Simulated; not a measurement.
# AlH₃+ (quartet): one geometry, many settings

What do other methods and options give for AlH₃+ (quartet) at this geometry, and how long do they take?

The runs use an electronic-structure code, Gaussian basis; the settings change from run to run.

32 further runs of the same task are left out: 2 for a mislabelled method, 8 for a known fault of the program, 10 that didn't finish, 12 set aside as unsound or not needed.

### 1 What is computed

The geometry is a PBE0/def2-TZVP stationary point (not a proven minimum) of the parent state, kept for this charge and spin.

4 atoms, charge 1, spin multiplicity 4.

Atoms are counted from 1 here; the program's logs count them from 0.

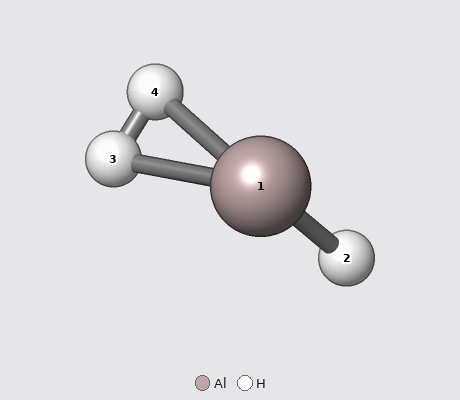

The structure; aluminium light grey, hydrogen white; atoms are numbered from 1 in the order of the file.

### 2 CASCI(5,5)/STO-3G

in.yaml reads:

```yaml
crystal:
  periodic: [false, false, false]
  atoms:
    - {symbol: Al, position_ang: [0.000000, 0.074413, -0.095633]}
    - {symbol: H, position_ang: [0.000000, -1.372409, -0.753982]}
    - {symbol: H, position_ang: [0.420650, -0.309773, 1.656991]}
    - {symbol: H, position_ang: [-0.420650, -0.309773, 1.656991]}
basis:
  gaussian: {orbitals: STO-3G}
total_charge: 1
magnetization: {spin_polarized: false, initial_magnetization: 3}
correlation: {active_space: {window: {electrons: 5, orbitals: 5}, fixed_orbitals: true}}
```

On the command line:

```bash
> dft run in.yaml --threads 1 --pin off --events-out ev --progress --plain --max-ram 2393MiB
```

Standard output:

```text
Functional definition: HF
  name "HF"
  cite "Fock, Z. Phys. 61, 126 (1930) doi:10.1007/BF01340294"
  parent pbe
  exchange = exact_x
  correlation = 0
129 factors; integrals over basis functions are off by at most 5.9e-5 eV
mean field evaluation 1: about -6535.1459 eV, gradient 6.8e0 eV
mean field evaluation 2: about -6535.1641 eV, gradient 6.8e0 eV
mean field evaluation 4: about -6536.6804 eV, gradient 9.8e-1 eV
mean field evaluation 8: about -6536.6878 eV, gradient 4.0e-5 eV
mean field -6536.68778050 eV, -240.2188452073 hartree, gradient 2.5e-6 eV, S^2 3.750000; 0 other end points of the search recorded, 0 dependent functions left out
reference -6536.68778050 eV, -240.2188452073 hartree; 9, 6 occupied and 3, 6 virtual orbitals, 129 factors
state -6536.75805999 eV, -240.2214279310 hartree
Total energy: -6536.75805999 eV, -240.2214279310 hartree
```

It took 0.06 s on 1 thread of Intel Xeon 6975P-C, shared host.

From the report: 17 determinants; active occupations 2.00, 1.00, 1.00, 1.00, 0.00.

### 3 HF/6-31G

in.yaml reads:

```yaml
crystal:
  periodic: [false, false, false]
  atoms:
    - {symbol: Al, position_ang: [0.000000, 0.074413, -0.095633]}
    - {symbol: H, position_ang: [0.000000, -1.372409, -0.753982]}
    - {symbol: H, position_ang: [0.420650, -0.309773, 1.656991]}
    - {symbol: H, position_ang: [-0.420650, -0.309773, 1.656991]}
basis:
  gaussian: {orbitals: 6-31G}
total_charge: 1
magnetization: {spin_polarized: true, initial_magnetization: 3}
hamiltonian: {xc: hf}
scf: {lower_state_search: light}
output: {orbitals: {seedname: orbitals}}
```

Same command.

Standard output:

```text
Functional definition: HF
  name "HF"
  cite "Fock, Z. Phys. 61, 126 (1930) doi:10.1007/BF01340294"
  parent pbe
  exchange = exact_x
  correlation = 0
234 factors; integrals over basis functions are off by at most 9.3e-4 eV
mean field evaluation 1: about -6613.4714 eV, gradient 7.5e0 eV
mean field evaluation 2: about -6613.4812 eV, gradient 7.5e0 eV
mean field evaluation 4: about -6614.8179 eV, gradient 1.7e0 eV
mean field evaluation 8: about -6614.9397 eV, gradient 7.8e-4 eV
mean field -6614.93967611 eV, -243.0945493298 hartree, gradient 2.6e-5 eV, S^2 3.750357; 0 other end points of the search recorded, 0 dependent functions left out
reference -6614.93967611 eV, -243.0945493298 hartree; 9, 6 occupied and 10, 13 virtual orbitals, 234 factors
Total energy: -6614.93967611 eV, -243.0945493298 hartree
```

It took 0.09 s on 1 thread of Intel Xeon 6975P-C, shared host.

From the report: ⟨S²⟩ of the determinant 3.750 (pure quartet: 3.75).

### 4 MP2 on UHF/STO-3G

in.yaml, as its differences from that of step 3:

```diff
@@ -8,7 +8,6 @@
 basis:
-  gaussian: {orbitals: 6-31G}
+  gaussian: {orbitals: STO-3G, point_charges: [{charge: 0.50, position_ang: [5.379, 0.069, -0.131]}]}
 total_charge: 1
 magnetization: {spin_polarized: true, initial_magnetization: 3}
-hamiltonian: {xc: hf}
-scf: {lower_state_search: light}
-output: {orbitals: {seedname: orbitals}}
+correlation: {method: mp2, electrons: all}
+accuracy: high
```

The command is unchanged.

Standard output:

```text
Functional definition: HF
  name "HF"
  cite "Fock, Z. Phys. 61, 126 (1930) doi:10.1007/BF01340294"
  parent pbe
  exchange = exact_x
  correlation = 0
181 factors; integrals over basis functions are off by at most 1.1e-8 eV
mean field evaluation 1: about -6533.3636 eV, gradient 8.1e0 eV
mean field evaluation 2: about -6533.3932 eV, gradient 8.1e0 eV
mean field evaluation 4: about -6535.2057 eV, gradient 2.4e0 eV
mean field evaluation 8: about -6535.3843 eV, gradient 6.0e-2 eV
mean field -6535.38443582 eV, -240.1709481737 hartree, gradient 1.2e-8 eV, S^2 3.750135; 0 other end points of the search recorded, 0 dependent functions left out
reference -6535.38443582 eV, -240.1709481737 hartree; 9, 6 occupied and 3, 6 virtual orbitals, 181 factors
second order -0.62742256 eV of doubles, -0.00000000 eV of singles
Total energy: -6536.01185838 eV, -240.1940055274 hartree
```

Run time: 0.06 s. Hardware: 1 thread of Intel Xeon 6975P-C, shared host.

From the report: ⟨S²⟩ of the determinant 3.750 (pure quartet: 3.75).

### 5 CCSDT/6-31G

in.yaml, as its differences from that of step 4:

```diff
@@ -8,6 +8,6 @@
 basis:
-  gaussian: {orbitals: STO-3G, point_charges: [{charge: 0.50, position_ang: [5.379, 0.069, -0.131]}]}
+  gaussian: {orbitals: 6-31G}
 total_charge: 1
 magnetization: {spin_polarized: true, initial_magnetization: 3}
-correlation: {method: mp2, electrons: all}
-accuracy: high
+hamiltonian: {xc: {name: r2SCAN}}
+correlation: {method: ccsdt, electrons: outside_noble_gas, diis_vectors: 1}
```

Same command.

Standard output, shortened:

```text
Functional definition: r2SCAN
  name "r2SCAN"
  cite "Furness, Kaplan, Ning, Perdew & Sun, J. Phys. Chem. Lett. 11, 8208 (2020) doi:10.1021/acs.jpclett.0c02405"
  cite "Furness, Kaplan, Ning, Perdew & Sun, J. Phys. Chem. Lett. 11, 9248 (2020) doi:10.1021/acs.jpclett.0c03077"
  parent r2scan
[...]
404 factors; integrals over basis functions are off by at most 1.2e-7 eV
[...]
mean field -6628.31017357 eV, -243.5859060487 hartree, gradient 1.7e-6 eV, S^2 3.750405; 0 other end points of the search recorded, 0 dependent functions left out
5 core orbitals not correlated: weight in the atoms' cores, before any rotation towards them, 1.000 or more for the frozen orbitals, at most 0.000 for the correlated occupied ones
reference -6614.73165143 eV, -243.0869045641 hartree; 4, 1 occupied and 10, 13 virtual orbitals, 404 factors
second order -0.70981481 eV of doubles, -0.10181789 eV of singles
cycle   1  -1.00673333 eV  change   -1.9e-1 eV  update   4.0e-2
[...]
cycle  21  -1.11753816 eV  change   -1.9e-7 eV  update   5.4e-7
Total energy: -6615.84918960 eV, -243.1279733340 hartree
```

Run time: 0.93 s. Hardware: 1 thread of Intel Xeon 6975P-C, shared host.

From the report: ⟨S²⟩ of the determinant 3.750 (pure quartet: 3.75); correlation -1.1175 eV; T1 0.027; largest double amplitude 0.07. The orbitals are Kohn-Sham ones, so correlation energy and T1 don't compare with those on Hartree-Fock orbitals.

### 6 CASSCF(3,6)/STO-3G

in.yaml reads:

```yaml
crystal:
  periodic: [false, false, false]
  atoms:
    - {symbol: Al, position_ang: [0.000000, 0.074413, -0.095633]}
    - {symbol: H, position_ang: [0.000000, -1.372409, -0.753982]}
    - {symbol: H, position_ang: [0.420650, -0.309773, 1.656991]}
    - {symbol: H, position_ang: [-0.420650, -0.309773, 1.656991]}
basis:
  gaussian: {orbitals: STO-3G}
total_charge: 1
magnetization: {spin_polarized: false, initial_magnetization: 3}
correlation: {active_space: {window: {electrons: 3, orbitals: 6}}}
accuracy: high
```

Same command.

Standard output:

```text
Functional definition: HF
  name "HF"
  cite "Fock, Z. Phys. 61, 126 (1930) doi:10.1007/BF01340294"
  parent pbe
  exchange = exact_x
  correlation = 0
181 factors; integrals over basis functions are off by at most 3.3e-9 eV
mean field evaluation 1: about -6535.1429 eV, gradient 6.8e0 eV
mean field evaluation 2: about -6535.1646 eV, gradient 6.8e0 eV
mean field evaluation 4: about -6536.6808 eV, gradient 9.9e-1 eV
mean field evaluation 8: about -6536.6878 eV, gradient 3.6e-5 eV
mean field -6536.68779261 eV, -240.2188456524 hartree, gradient 7.3e-9 eV, S^2 3.750000; 0 other end points of the search recorded, 0 dependent functions left out
reference -6536.68779261 eV, -240.2188456524 hartree; 9, 6 occupied and 3, 6 virtual orbitals, 181 factors
state -6536.71509563 eV, -240.2198490196 hartree
Total energy: -6536.71509563 eV, -240.2198490196 hartree
```

Run time: 0.09 s. Hardware: 1 thread of Intel Xeon 6975P-C, shared host.

From the report: 20 determinants; active occupations 1.00, 1.00, 1.00, 0.00, 0.00, 0.00.

### 7 NEVPT2(3,4)/6-31++G**

in.yaml, as its differences from that of step 6:

```diff
@@ -8,6 +8,7 @@
 basis:
-  gaussian: {orbitals: STO-3G}
+  gaussian: {orbitals: "6-31++G**"}
 total_charge: 1
 magnetization: {spin_polarized: false, initial_magnetization: 3}
-correlation: {active_space: {window: {electrons: 3, orbitals: 6}}}
+correlation: {method: sc_nevpt2, electrons: valence, active_space: {window: {electrons: 3, orbitals: 4}, states: [{multiplicity: 4, weights: [1, 0.5]}]}}
 accuracy: high
+scf: {lower_state_search: full}
```

Launched as before.

Standard output, shortened:

```text
Functional definition: HF
  name "HF"
  cite "Fock, Z. Phys. 61, 126 (1930) doi:10.1007/BF01340294"
  parent pbe
[...]
776 factors; integrals over basis functions are off by at most 3.8e-9 eV
[...]
mean field -6615.88968401 eV, -243.1294614764 hartree, gradient 1.7e-8 eV, S^2 3.750000; 4 other end points of the search recorded, 0 dependent functions left out
reference -6615.88968401 eV, -243.1294614764 hartree; 9, 6 occupied and 32, 35 virtual orbitals, 776 factors
state -6615.87780604 eV, -243.1290249688 hartree
state -6612.78600273 eV, -243.0154032931 hartree
state -6615.87780604 eV, -243.1290249688 hartree; corrected -6616.94806387 eV, -243.1683562187 hartree
state -6612.78600273 eV, -243.0154032931 hartree; corrected -6613.89619067 eV, -243.0562019471 hartree
Total energy: -6615.93077280 eV, -243.1309714615 hartree
```

It took 0.54 s on 1 thread of Intel Xeon 6975P-C, shared host.

From the report: 3 determinants; active occupations (of the averaged states) 1.00, 1.00, 0.67, 0.33.

### 8 CCSD(T) on ROHF/cc-pVDZ

in.yaml reads:

```yaml
crystal:
  periodic: [false, false, false]
  atoms:
    - {symbol: Al, position_ang: [0.000000, 0.074413, -0.095633]}
    - {symbol: H, position_ang: [0.000000, -1.372409, -0.753982]}
    - {symbol: H, position_ang: [0.420650, -0.309773, 1.656991]}
    - {symbol: H, position_ang: [-0.420650, -0.309773, 1.656991]}
basis:
  gaussian: {orbitals: cc-pVDZ}
total_charge: 1
magnetization: {spin_polarized: false, initial_magnetization: 3}
hamiltonian: {pseudopotentials: {relativity: scalar}}
correlation: {method: ccsd_t, electrons: all}
scf: {lower_state_search: light}
```

The command is unchanged.

Standard output, shortened:

```text
Functional definition: HF
  name "HF"
  cite "Fock, Z. Phys. 61, 126 (1930) doi:10.1007/BF01340294"
  parent pbe
[...]
310 factors; integrals over basis functions are off by at most 9.4e-4 eV
[...]
mean field -6627.04859599 eV, -243.5395439278 hartree, gradient 3.2e-6 eV, S^2 3.750000; 1 other end points of the search recorded, 0 dependent functions left out
determinant -6627.04859599 eV, -243.5395439278 hartree, with singles and doubles -6628.63723210 eV, -243.5979252279 hartree
determinant -6623.95923610 eV, -243.4260120460 hartree, with singles and doubles -6625.60906333 eV, -243.4866420781 hartree
reference -6627.04859599 eV, -243.5395439278 hartree; 9, 6 occupied and 24, 27 virtual orbitals, 310 factors
second order -1.19854966 eV of doubles, -0.00779891 eV of singles
cycle   1  -1.57941712 eV  change   -1.5e-1 eV  update   1.6e-2
[...]
cycle   8  -1.59228371 eV  change    2.7e-6 eV  update   1.8e-5
perturbative correction -0.02447374 eV, -0.0008993934 hartree
Total energy: -6628.66535345 eV, -243.5989586684 hartree
Relativity: scalar
```

Wall time 0.6 s (1 thread of Intel Xeon 6975P-C, shared host).

From the report: correlation -1.6168 eV; T1 0.012; largest double amplitude 0.05.

### 9 NEVPT2(3,5)/cc-pVDZ

in.yaml, as its differences from that of step 8:

```diff
@@ -11,4 +11,3 @@
 magnetization: {spin_polarized: false, initial_magnetization: 3}
-hamiltonian: {pseudopotentials: {relativity: scalar}}
-correlation: {method: ccsd_t, electrons: all}
-scf: {lower_state_search: light}
+correlation: {method: sc_nevpt2, electrons: valence, active_space: {window: {electrons: 3, orbitals: 5}, states: [{multiplicity: 4, weights: [1, 1]}], root: 1}}
+output: {forces: true}
```

The command is unchanged.

Standard output, shortened:

```text
Functional definition: HF
  name "HF"
  cite "Fock, Z. Phys. 61, 126 (1930) doi:10.1007/BF01340294"
  parent pbe
[...]
615 factors; integrals over basis functions are off by at most 1.9e-7 eV
[...]
mean field -6616.31440052 eV, -243.1450695202 hartree, gradient 3.2e-6 eV, S^2 3.750000; 0 other end points of the search recorded, 0 dependent functions left out
reference -6616.31440052 eV, -243.1450695202 hartree; 9, 6 occupied and 24, 27 virtual orbitals, 615 factors
state -6616.34654065 eV, -243.1462506481 hartree
state -6613.23623287 eV, -243.0319489455 hartree
state -6616.34654065 eV, -243.1462506481 hartree; corrected -6617.40182150 eV, -243.1850315039 hartree
state -6613.23623287 eV, -243.0319489455 hartree; corrected -6614.31733409 eV, -243.0716786826 hartree
[...]
Total energy: -6614.31733409 eV, -243.0716786826 hartree
Atom 0 at     0.000000     0.074413    -0.095633 Å, force    -0.000000     4.386067    -3.522915 eV/Å
Atom 1 at     0.000000    -1.372409    -0.753982 Å, force     0.000000    -3.307634    -1.544222 eV/Å
Atom 2 at     0.420650    -0.309773     1.656991 Å, force    -2.429251    -0.539216     2.533568 eV/Å
Atom 3 at    -0.420650    -0.309773     1.656991 Å, force     2.429251    -0.539216     2.533568 eV/Å
Dipole moment:     0.000000    -0.438040     0.325801 e Å
```

Wall time 0.69 s (1 thread of Intel Xeon 6975P-C, shared host).

From the report: 6 determinants; active occupations (of the averaged states) 1.00, 0.99, 0.50, 0.50, 0.01.

### 10 CCSD(T) on ROHF/cc-pVDZ

in.yaml, as its differences from that of step 9:

```diff
@@ -11,3 +11,4 @@
 magnetization: {spin_polarized: false, initial_magnetization: 3}
-correlation: {method: sc_nevpt2, electrons: valence, active_space: {window: {electrons: 3, orbitals: 5}, states: [{multiplicity: 4, weights: [1, 1]}], root: 1}}
-output: {forces: true}
+hamiltonian: {pseudopotentials: {relativity: scalar}}
+correlation: {method: ccsd_t, electrons: outside_noble_gas}
+scf: {lower_state_search: light}
```

Same command.

Standard output, shortened:

```text
Functional definition: HF
  name "HF"
  cite "Fock, Z. Phys. 61, 126 (1930) doi:10.1007/BF01340294"
  parent pbe
[...]
310 factors; integrals over basis functions are off by at most 9.4e-4 eV
[...]
mean field -6627.04859599 eV, -243.5395439278 hartree, gradient 3.2e-6 eV, S^2 3.750000; 1 other end points of the search recorded, 0 dependent functions left out
determinant -6627.04859599 eV, -243.5395439278 hartree, with singles and doubles -6628.51136119 eV, -243.5932995574 hartree
determinant -6623.95923610 eV, -243.4260120460 hartree, with singles and doubles -6625.48293732 eV, -243.4820070329 hartree
5 core orbitals not correlated: weight in the atoms' cores, before any rotation towards them, 1.000 or more for the frozen orbitals, at most 0.000 for the correlated occupied ones
reference -6627.04859599 eV, -243.5395439278 hartree; 4, 1 occupied and 24, 27 virtual orbitals, 310 factors
second order -1.07534355 eV of doubles, -0.00717797 eV of singles
cycle   1  -1.45520699 eV  change   -1.1e-1 eV  update   1.6e-2
[...]
cycle   9  -1.46900433 eV  change   -1.1e-6 eV  update   5.7e-6
perturbative correction -0.02142123 eV, -0.0007872158 hartree
Total energy: -6628.53902155 eV, -243.5943160569 hartree
Relativity: scalar
```

Run time: 0.36 s. Hardware: 1 thread of Intel Xeon 6975P-C, shared host.

From the report: correlation -1.4904 eV; T1 0.020; largest double amplitude 0.05.

### 11 The runs in one table

| level | correlated | functions | energy (eV) | time |
| --- | --- | --- | --- | --- |
| CASCI(5,5)/STO-3G |  | 12 | -6536.7581 | 0.06 s |
| HF/6-31G |  | 19 | -6614.9397 | 0.09 s |
| MP2 on UHF/STO-3G (beside a point charge) | all | 12 | -6536.0119 | 0.06 s |
| CCSDT/6-31G (on r2SCAN orbitals) | outside noble gas | 19 | -6615.8492 | 0.93 s |
| CASSCF(3,6)/STO-3G |  | 12 | -6536.7151 | 0.09 s |
| NEVPT2(3,4)/6-31++G** (mean of several states) | valence | 41 | -6615.9308 | 0.54 s |
| CCSD(T) on ROHF/cc-pVDZ (relativity set) | all | 33 | -6628.6654 | 0.6 s |
| NEVPT2(3,5)/cc-pVDZ (excited root 1 of an average) | valence | 33 | -6614.3173 | 0.69 s |
| CCSD(T) on ROHF/cc-pVDZ (relativity set) | outside noble gas | 33 | -6628.5390 | 0.36 s |

### 12 Summary of results

| quantity | value |
| --- | --- |
| runs | 9 |
| quickest | CASCI(5,5)/STO-3G, 0.06 s |
| slowest | CCSDT/6-31G (on r2SCAN orbitals), 0.93 s |

**Reading.** Total energies in different bases, with other cores or another treatment of relativity can't be set against each other. CCSDT/6-31G (on r2SCAN orbitals) took 16 times as long as CASCI(5,5)/STO-3G; the jobs differ in more than the method.
